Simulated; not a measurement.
# Mode Grüneisen parameters of CaF₂

Fluorite (CaF₂), cubic, space group Fm3̄m (No. 225), a = 5.326 Å. Phonons computed with LDA by density-functional perturbation theory on 4 × 4 × 4 wavevectors (a plane-wave cutoff of 420 eV and 8 × 8 × 8 k-points).

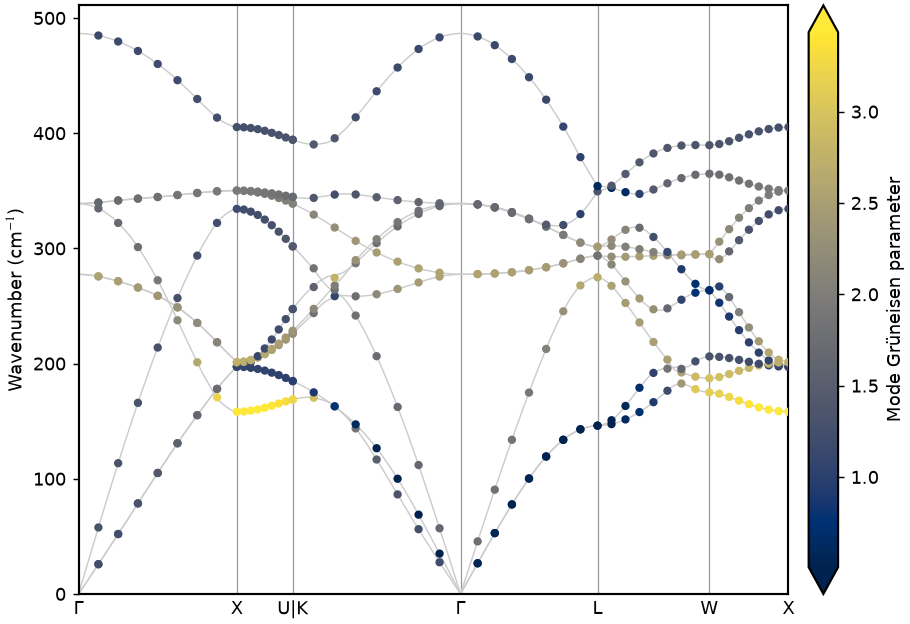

The Grüneisen parameter of a mode, −d ln ω / d ln V, tells how its frequency responds to a change of volume; here it comes from phonons at 98.5 and 101.5 % of the volume. Apart from Γ itself it runs on this path from 0.37 (between Γ and K, about 12 % of the way from Γ, 35.0 cm⁻¹) to 3.56 (at X, 158 cm⁻¹). All the modes shown soften when the crystal expands.

Measured cost: 40 s on 8 threads of Arm Neoverse V1, shared host (DFPT phonons, LDA, CaF2, 3 atoms, k-mesh 8×8×8, cutoff 420 eV, q-mesh 4×4×4).
